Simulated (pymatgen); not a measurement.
# What a change of the lattice constants does to the lines of CaAu₅

CaAu₅, cubic, space group F4̄3m (No. 216), with a = 7.747 Å. Kinematic patterns for Mo Kα₁ radiation (0.7093 Å), computed for this cell and for copies with all axes scaled by −2.0 % and +1.0 %.

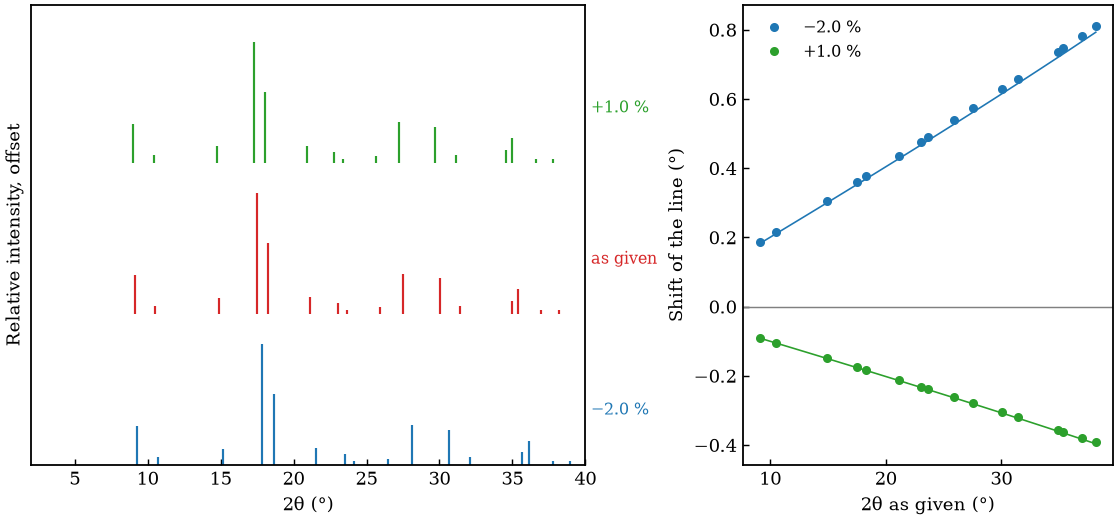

When every axis shrinks by 2.0 %, (111) at 9.10° moves by 0.19° and (711) at 38.16° by 0.81°. Differentiating Bragg's law gives Δ(2θ) = −2 tan θ · Δd/d (the curves on the right), so the same strain shifts lines at high angles most. That's why lattice constants are best taken from them.

What the underlying runs cost (pymatgen, X-ray powder pattern, CaAu5): 3 runs, 1.3 s each, on 1 thread of Arm Neoverse V2, shared host.
